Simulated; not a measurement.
# GeOF+ (quintet): the correlation ladder, cc-pVDZ

How much of the correlation energy of GeOF+ (quintet) does each wave-function method recover here?

Computed with an electronic-structure code, Gaussian basis. Level: cc-pVDZ, core rule «outside noble gas», up to 16 orbitals frozen.

Plan: UHF; CCSD(T) on ROHF; CCSD(T) on UHF; BCCD(T) on ROHF; CISD; CCSDT(Q) on ROHF; CCSDT(Q) on UHF.

35 further runs of the same task are left out: 6 for a known fault of the program, 14 that didn't finish, 15 set aside as unsound or not needed.

## 1. The system

The geometry is a PBE0/def2-TZVP stationary point (not a proven minimum) of the parent state, kept for this charge and spin. No spin-orbit coupling is included. The filled d shell of Ge may be among the frozen orbitals whatever the setting's name suggests; the logs give the count.

3 atoms, charge 1, spin multiplicity 5.

Atoms are counted from 1 here; the program's logs count them from 0.

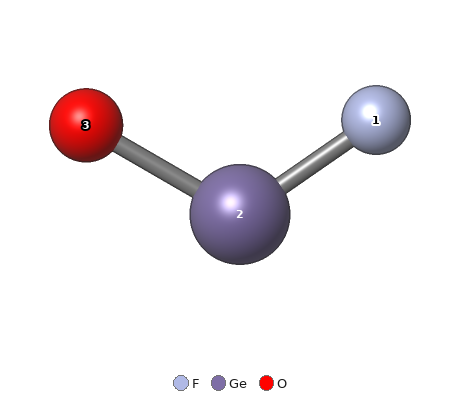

The geometry (fluorine light blue, germanium purple, oxygen red); atoms are numbered from 1 in the order of the file.

In the tables R marks a restricted open-shell determinant and U an unrestricted one; energies count from the table's Hartree-Fock row.

## 2. UHF

Contents of in.yaml:

```yaml
crystal:
  periodic: [false, false, false]
  atoms:
    - {symbol: F, position_ang: [0.000000, -0.645985, 1.436381]}
    - {symbol: Ge, position_ang: [0.000000, 0.314554, -0.019243]}
    - {symbol: O, position_ang: [0.000000, -0.661055, -1.618255]}
basis:
  gaussian: {orbitals: cc-pVDZ}
total_charge: 1
magnetization: {spin_polarized: true, initial_magnetization: 4}
hamiltonian: {xc: hf}
output: {orbitals: {seedname: orbitals}}
```

On the command line:

```sh
$ dft run in.yaml --threads 1 --pin off --events-out ev --progress --plain --max-ram 2393MiB
```

Output:

```text
Functional definition: HF
  name "HF"
  cite "Fock, Z. Phys. 61, 126 (1930) doi:10.1007/BF01340294"
  parent pbe
  exchange = exact_x
  correlation = 0
588 factors; integrals over basis functions are off by at most 6.3e-4 eV
mean field evaluation 1: about -61196.4371 eV, gradient 3.8e1 eV
mean field evaluation 2: about -61196.4775 eV, gradient 3.8e1 eV
mean field evaluation 4: about -61202.6113 eV, gradient 3.9e0 eV
mean field evaluation 8: about -61202.8649 eV, gradient 3.2e-1 eV
mean field evaluation 16: about -61190.8970 eV, gradient 2.9e1 eV
mean field evaluation 32: about -61196.9166 eV, gradient 1.3e1 eV
mean field evaluation 64: about -61200.4130 eV, gradient 5.9e-1 eV
mean field -61202.86823812 eV, -2249.1639229567 hartree, gradient 1.3e-5 eV, S^2 6.020667; 0 other end points of the search recorded, 0 dependent functions left out
reference -61202.86823812 eV, -2249.1639229567 hartree; 26, 22 occupied and 29, 33 virtual orbitals, 588 factors
Total energy: -61202.86823812 eV, -2249.1639229567 hartree
```

It took 1.5 s on 1 thread of Arm Neoverse V2, shared host.

From the report: ⟨S²⟩ of the determinant 6.021 (pure quintet: 6.00).

## 3. CCSD(T) on ROHF

in.yaml, as its differences from that of step 2:

```diff
@@ -9,4 +9,4 @@
 total_charge: 1
-magnetization: {spin_polarized: true, initial_magnetization: 4}
-hamiltonian: {xc: hf}
-output: {orbitals: {seedname: orbitals}}
+magnetization: {spin_polarized: false, initial_magnetization: 4}
+correlation: {method: ccsd_t, electrons: outside_noble_gas}
+output: {forces: true}
```

Launched as before.

Output (excerpt; [...] marks lines left out):

```text
Functional definition: HF
  name "HF"
  cite "Fock, Z. Phys. 61, 126 (1930) doi:10.1007/BF01340294"
  parent pbe
[...]
588 factors; integrals over basis functions are off by at most 6.3e-4 eV
[...]
mean field -61202.59869720 eV, -2249.1540175108 hartree, gradient 6.7e-6 eV, S^2 6.000000; 13 other end points of the search recorded, 0 dependent functions left out
[...]
determinant -61202.59869720 eV, -2249.1540175108 hartree, with singles and doubles -61212.54453728 eV, -2249.5195203921 hartree
determinant -61200.92185860 eV, -2249.0923948288 hartree, with singles and doubles -61210.91246283 eV, -2249.4595427623 hartree
determinant -61200.82640108 eV, -2249.0888868297 hartree, with singles and doubles -61210.80549282 eV, -2249.4556116869 hartree
determinant -61200.15171805 eV, -2249.0640926856 hartree, with singles and doubles -61210.14851094 eV, -2249.4314680482 hartree
[...]
16 core orbitals not correlated: weight in the atoms' cores, before any rotation towards them, 0.967 or more for the frozen orbitals, at most 0.030 for the correlated occupied ones
reference -61202.59869720 eV, -2249.1540175108 hartree; 10, 6 occupied and 29, 33 virtual orbitals, 588 factors
second order -9.20506450 eV of doubles, -0.15244649 eV of singles
cycle   1  -9.94811604 eV  change   -2.3e-3 eV  update   3.8e-3
[...]
cycle  17  -9.95241340 eV  change   -3.6e-7 eV  update   8.2e-7
perturbative correction -0.20854649 eV, -0.0076639421 hartree
[...]
Total energy: -61212.75965709 eV, -2249.5274258995 hartree
Atom 0 at     0.000000    -0.645985     1.436381 Å, force     0.000000    -0.133397    -0.327562 eV/Å
Atom 1 at     0.000000     0.314554    -0.019243 Å, force    -0.000000     2.957110     4.434060 eV/Å
Atom 2 at     0.000000    -0.661055    -1.618255 Å, force     0.000000    -2.823712    -4.106498 eV/Å
Dipole moment:    -0.000000     0.145111    -0.844119 e Å
```

It took 29 s on 1 thread of Arm Neoverse V2, shared host.

From the report: correlation -10.1610 eV; T1 0.028; largest double amplitude 0.04.

## 4. CCSD(T) on UHF

in.yaml, as its differences from that of step 3:

```diff
@@ -9,3 +9,3 @@
 total_charge: 1
-magnetization: {spin_polarized: false, initial_magnetization: 4}
+magnetization: {spin_polarized: true, initial_magnetization: 4}
 correlation: {method: ccsd_t, electrons: outside_noble_gas}
```

Launched as before.

Output (excerpt; [...] marks lines left out):

```text
Functional definition: HF
  name "HF"
  cite "Fock, Z. Phys. 61, 126 (1930) doi:10.1007/BF01340294"
  parent pbe
[...]
588 factors; integrals over basis functions are off by at most 6.3e-4 eV
[...]
mean field -61202.86823812 eV, -2249.1639229567 hartree, gradient 2.9e-6 eV, S^2 6.020667; 14 other end points of the search recorded, 0 dependent functions left out
determinant -61202.86823812 eV, -2249.1639229567 hartree, with singles and doubles -61212.56604221 eV, -2249.5203106838 hartree
determinant -61201.20372823 eV, -2249.1027533467 hartree, with singles and doubles -61210.95460029 eV, -2249.4610912855 hartree
determinant -61201.11120927 eV, -2249.0993533375 hartree, with singles and doubles -61210.85052543 eV, -2249.4572666047 hartree
determinant -61200.72323168 eV, -2249.0850954242 hartree, with singles and doubles -61210.19553896 eV, -2249.4331962960 hartree
[...]
16 core orbitals not correlated: weight in the atoms' cores, before any rotation towards them, 0.959 or more for the frozen orbitals, at most 0.039 for the correlated occupied ones
reference -61202.86823812 eV, -2249.1639229567 hartree; 10, 6 occupied and 29, 33 virtual orbitals, 588 factors
second order -9.09959705 eV of doubles, -0.00000000 eV of singles
cycle   1  -9.69926185 eV  change   -1.5e-3 eV  update   3.6e-3
[...]
cycle  17  -9.70283728 eV  change   -4.7e-7 eV  update   7.9e-7
perturbative correction -0.20251309 eV, -0.0074422188 hartree
[...]
Total energy: -61212.77358849 eV, -2249.5279378688 hartree
Atom 0 at     0.000000    -0.645985     1.436381 Å, force     0.000000    -0.127636    -0.340191 eV/Å
Atom 1 at     0.000000     0.314554    -0.019243 Å, force    -0.000000     2.952210     4.444265 eV/Å
Atom 2 at     0.000000    -0.661055    -1.618255 Å, force     0.000000    -2.824574    -4.104075 eV/Å
Dipole moment:    -0.000000     0.146036    -0.845425 e Å
```

Run time: 27 s. Hardware: 1 thread of Arm Neoverse V2, shared host.

From the report: ⟨S²⟩ of the determinant 6.021 (pure quintet: 6.00); correlation -9.9054 eV; T1 0.022; largest double amplitude 0.04.

## 5. BCCD(T) on ROHF

in.yaml, as its differences from that of step 4:

```diff
@@ -9,4 +9,3 @@
 total_charge: 1
-magnetization: {spin_polarized: true, initial_magnetization: 4}
-correlation: {method: ccsd_t, electrons: outside_noble_gas}
-output: {forces: true}
+magnetization: {spin_polarized: false, initial_magnetization: 4}
+correlation: {method: bccd_t, electrons: outside_noble_gas}
```

Launched as before.

Output (excerpt; [...] marks lines left out):

```text
Functional definition: HF
  name "HF"
  cite "Fock, Z. Phys. 61, 126 (1930) doi:10.1007/BF01340294"
  parent pbe
[...]
588 factors; integrals over basis functions are off by at most 6.3e-4 eV
[...]
mean field -61202.59869720 eV, -2249.1540175108 hartree, gradient 6.7e-6 eV, S^2 6.000000; 13 other end points of the search recorded, 0 dependent functions left out
[...]
determinant -61202.59869720 eV, -2249.1540175108 hartree, with singles and doubles -61212.54453728 eV, -2249.5195203921 hartree
determinant -61200.92185860 eV, -2249.0923948288 hartree, with singles and doubles -61210.91246283 eV, -2249.4595427623 hartree
determinant -61200.82640108 eV, -2249.0888868297 hartree, with singles and doubles -61210.80549282 eV, -2249.4556116869 hartree
determinant -61200.15171805 eV, -2249.0640926856 hartree, with singles and doubles -61210.14851094 eV, -2249.4314680482 hartree
[...]
determinant -61199.88298461 eV, -2249.0542169139 hartree, with singles and doubles -61209.88000059 eV, -2249.4216004747 hartree
determinant -61199.67343102 eV, -2249.0465159615 hartree, with singles and doubles -61209.89634117 eV, -2249.4222009801 hartree
determinant -61198.00085290 eV, -2248.9850498494 hartree, with singles and doubles -61208.27644664 eV, -2249.3626709541 hartree
16 core orbitals not correlated: weight in the atoms' cores, before any rotation towards them, 0.967 or more for the frozen orbitals, at most 0.030 for the correlated occupied ones
reference -61202.59869720 eV, -2249.1540175108 hartree; 10, 6 occupied and 29, 33 virtual orbitals, 588 factors
second order -9.20506450 eV of doubles, -0.15244649 eV of singles
cycle   1  -9.91218270 eV  change    3.4e-2 eV  update   1.9e-2
[...]
cycle  15  -9.91484861 eV  change    5.9e-6 eV  update   1.3e-5
perturbative correction -0.24932607 eV, -0.0091625642 hartree
Total energy: -61212.76287188 eV, -2249.5275440409 hartree
```

It took 24 s on 1 thread of Arm Neoverse V2, shared host.

From the report: correlation -10.1642 eV; largest double amplitude 0.04.

## 6. CISD

in.yaml, as its differences from that of step 5:

```diff
@@ -10,2 +10,2 @@
 magnetization: {spin_polarized: false, initial_magnetization: 4}
-correlation: {method: bccd_t, electrons: outside_noble_gas}
+correlation: {active_space: {ras: {orbitals: [6, 4, 29], electrons: 16, max_holes: 2, max_particles: 2}, fixed_orbitals: true}}
```

Same command.

Output (excerpt; [...] marks lines left out):

```text
Functional definition: HF
  name "HF"
  cite "Fock, Z. Phys. 61, 126 (1930) doi:10.1007/BF01340294"
  parent pbe
[...]
588 factors; integrals over basis functions are off by at most 6.3e-4 eV
[...]
mean field -61202.59869720 eV, -2249.1540175108 hartree, gradient 6.7e-6 eV, S^2 6.000000; 9 other end points of the search recorded, 0 dependent functions left out
reference -61202.59869720 eV, -2249.1540175108 hartree; 26, 22 occupied and 29, 33 virtual orbitals, 588 factors
state -61211.77777375 eV, -2249.4913423522 hartree
Total energy: -61211.77777375 eV, -2249.4913423522 hartree
```

It took 26 s on 1 thread of Arm Neoverse V2, shared host.

From the report: 405,621 determinants.

## 7. CCSDT(Q) on ROHF

in.yaml, as its differences from that of step 6:

```diff
@@ -10,2 +10,2 @@
 magnetization: {spin_polarized: false, initial_magnetization: 4}
-correlation: {active_space: {ras: {orbitals: [6, 4, 29], electrons: 16, max_holes: 2, max_particles: 2}, fixed_orbitals: true}}
+correlation: {method: ccsdt_q, electrons: outside_noble_gas}
```

Same command.

Output (excerpt; [...] marks lines left out):

```text
Functional definition: HF
  name "HF"
  cite "Fock, Z. Phys. 61, 126 (1930) doi:10.1007/BF01340294"
  parent pbe
[...]
1009 factors; integrals over basis functions are off by at most 1.1e-7 eV
[...]
mean field -61202.59908921 eV, -2249.1540319168 hartree, gradient 7.8e-6 eV, S^2 6.000000; 13 other end points of the search recorded, 0 dependent functions left out
[...]
determinant -61202.59908921 eV, -2249.1540319168 hartree, with singles and doubles -61212.54493523 eV, -2249.5195350167 hartree
determinant -61200.92225412 eV, -2249.0924093639 hartree, with singles and doubles -61210.91286771 eV, -2249.4595576415 hartree
determinant -61200.82680072 eV, -2249.0889015162 hartree, with singles and doubles -61210.80590088 eV, -2249.4556266831 hartree
determinant -61200.15209123 eV, -2249.0641063995 hartree, with singles and doubles -61210.14889676 eV, -2249.4314822267 hartree
[...]
determinant -61199.67383285 eV, -2249.0465307285 hartree, with singles and doubles -61209.89675486 eV, -2249.4222161830 hartree
determinant -61199.37117863 eV, -2249.0354083909 hartree, with singles and doubles -61208.79180779 eV, -2249.3816101271 hartree
determinant -61198.00126088 eV, -2248.9850648423 hartree, with singles and doubles -61208.27686355 eV, -2249.3626862752 hartree
16 core orbitals not correlated: weight in the atoms' cores, before any rotation towards them, 0.967 or more for the frozen orbitals, at most 0.030 for the correlated occupied ones
reference -61202.59908921 eV, -2249.1540319168 hartree; 10, 6 occupied and 29, 33 virtual orbitals, 1009 factors
second order -9.20508044 eV of doubles, -0.15244537 eV of singles
cycle   1  -9.55918829 eV  change   -2.0e-1 eV  update   1.0e-1
[...]
cycle  33  -10.19417427 eV  change   -4.9e-7 eV  update   1.9e-6
perturbative correction -0.01776774 eV, -0.0006529524 hartree
Total energy: -61212.81103122 eV, -2249.5293138637 hartree
```

It took 93 s on 1 thread of Arm Neoverse V2, shared host; peak memory 0.98 GiB.

From the report: correlation -10.2119 eV; T1 0.031; largest double amplitude 0.04.

## 8. CCSDT(Q) on UHF

in.yaml, as its differences from that of step 7:

```diff
@@ -9,3 +9,3 @@
 total_charge: 1
-magnetization: {spin_polarized: false, initial_magnetization: 4}
+magnetization: {spin_polarized: true, initial_magnetization: 4}
 correlation: {method: ccsdt_q, electrons: outside_noble_gas}
```

Launched as before.

Output (excerpt; [...] marks lines left out):

```text
Functional definition: HF
  name "HF"
  cite "Fock, Z. Phys. 61, 126 (1930) doi:10.1007/BF01340294"
  parent pbe
[...]
1009 factors; integrals over basis functions are off by at most 1.1e-7 eV
[...]
mean field -61202.86862859 eV, -2249.1639373063 hartree, gradient 3.5e-6 eV, S^2 6.020667; 13 other end points of the search recorded, 0 dependent functions left out
determinant -61202.86862859 eV, -2249.1639373063 hartree, with singles and doubles -61212.56644105 eV, -2249.5203253410 hartree
determinant -61201.20411887 eV, -2249.1027677024 hartree, with singles and doubles -61210.95500184 eV, -2249.4611060421 hartree
determinant -61201.11160400 eV, -2249.0993678437 hartree, with singles and doubles -61210.85093414 eV, -2249.4572816247 hartree
determinant -61200.72360304 eV, -2249.0851090714 hartree, with singles and doubles -61210.19592571 eV, -2249.4332105090 hartree
[...]
determinant -61199.98945243 eV, -2249.0581295342 hartree, with singles and doubles -61209.92304275 eV, -2249.4231822451 hartree
determinant -61198.38716229 eV, -2248.9992464576 hartree, with singles and doubles -61208.33519837 eV, -2249.3648300404 hartree
determinant -61197.95623771 eV, -2248.9834102713 hartree, with singles and doubles -61207.43534600 eV, -2249.3317610756 hartree
16 core orbitals not correlated: weight in the atoms' cores, before any rotation towards them, 0.959 or more for the frozen orbitals, at most 0.039 for the correlated occupied ones
reference -61202.86862859 eV, -2249.1639373063 hartree; 10, 6 occupied and 29, 33 virtual orbitals, 1009 factors
second order -9.09961411 eV of doubles, -0.00000000 eV of singles
cycle   1  -9.31769957 eV  change   -2.2e-1 eV  update   1.0e-1
[...]
cycle  33  -9.93906692 eV  change   -3.2e-8 eV  update   1.8e-6
perturbative correction -0.02617636 eV, -0.0009619635 hartree
Total energy: -61212.83387187 eV, -2249.5301532423 hartree
```

It took 87 s on 1 thread of Arm Neoverse V2, shared host; peak memory 0.7 GiB.

From the report: ⟨S²⟩ of the determinant 6.021 (pure quintet: 6.00); correlation -9.9652 eV; T1 0.025; largest double amplitude 0.04.

## 9. Misses and costs

No level here is safe as a reference; RCCSDT(Q) serves as a yardstick only. Rows without a time come out of other runs: HF, MP2 and CCSD of CCSD(T), CCSDT of CCSDT(Q). The times of RCCSD(T), UCCSD(T) include forces.

Differences are taken before rounding.

| method | energy from the lowest RHF (meV) | from RCCSDT(Q) (meV) | time |
| --- | --- | --- | --- |
| RHF | 0.0 | +10212.3 |  |
| UHF | -269.5 | +9942.8 |  |
| RMP2 | -9357.5 | +854.8 |  |
| UMP2 | -9369.1 | +843.2 |  |
| RCCSD | -9952.4 | +259.9 |  |
| UCCSD | -9972.4 | +240.0 |  |
| RCCSD(T) | -10161.0 | +51.4 | 29 s |
| UCCSD(T) | -10174.9 | +37.4 | 27 s |
| BCCD(T) | -10164.2 | +48.2 | 24 s |
| RCCSDT | -10194.6 | +17.8 |  |
| UCCSDT | -10209.0 | +3.3 |  |
| RCCSDT(Q) | -10212.3 | 0 | 93 s |
| UCCSDT(Q) | -10235.2 | -22.8 | 87 s |

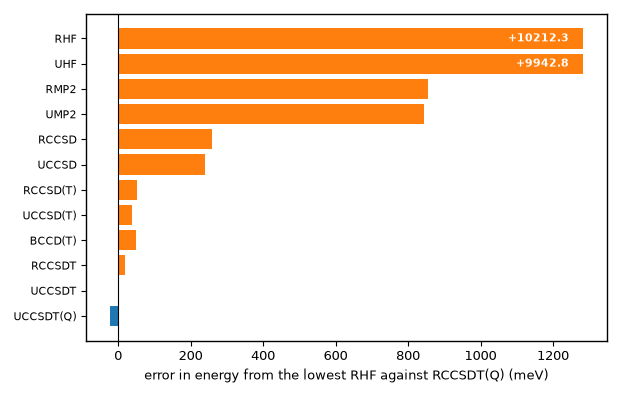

How far each level lands from RCCSDT(Q). Bars with a number in them are cut short.

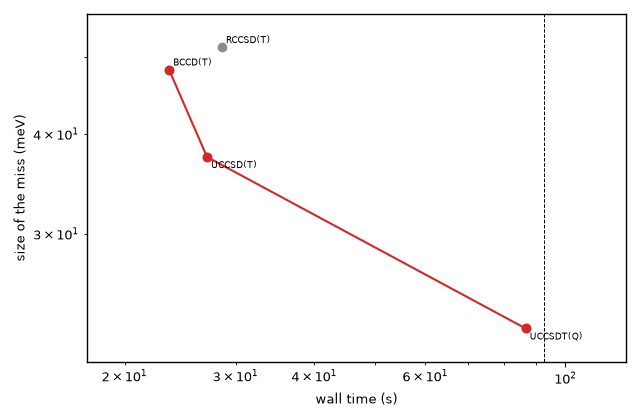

Accuracy for the time spent; red marks the levels that beat every quicker one drawn (of those quicker than the yardstick), and the dashed line is the time of RCCSDT(Q). Times are from a shared host.

Not comparable, so not listed: CISD (they don't share determinant, frozen orbitals or solution with the rows shown, or repeat one).

## 10. What came out

| quantity | value |
| --- | --- |
| RCCSDT(Q) below the RHF energy | -10.2123 eV |
| RMP2 from RCCSDT(Q) | +854.8 meV |
| UMP2 from RCCSDT(Q) | +843.2 meV |
| RCCSD from RCCSDT(Q) | +259.9 meV |
| RCCSD(T) from RCCSDT(Q) | +51.4 meV |
| UCCSD(T) from RCCSDT(Q) | +37.4 meV |
| UCCSDT(Q) from RCCSDT(Q) | -22.8 meV |
| T1 diagnostic | 0.028 |

In words: RCCSD(T) misses by +51.4 meV, 0.5 % of the correlation energy.
